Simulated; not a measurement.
# Sn on the P site in SnP₂O₇: how the atoms around it move

Sn on the P site in SnP₂O₇, a crystal with space group P1̄: charge state −1, in a supercell of 80 atoms. The atoms were relaxed with PBEsol.

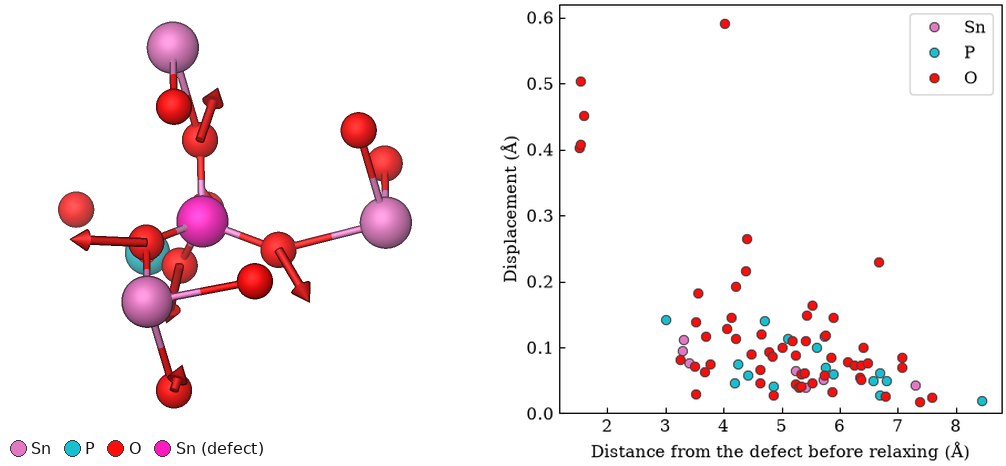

Left: the surroundings of the defect before relaxing, with arrows 3 times as long as the displacements. Right: how far each other atom moves.

The nearest neighbours of the Sn atom are four O. Their distance from it grows from 1.54 to 1.94 Å on average. The largest displacement of another atom is 0.59 Å; beyond 5.0 Å, half the shortest distance between a defect and its periodic image, no atom moves by more than 0.23 Å.

The run (relaxation of atoms, PBEsol, Sn9P15O56, 80 atoms, charge -1, k-mesh 1×1×1, cutoff 420 eV) took 2.3 min on 4 threads of Intel Xeon 6975P-C (Granite Rapids), shared host.
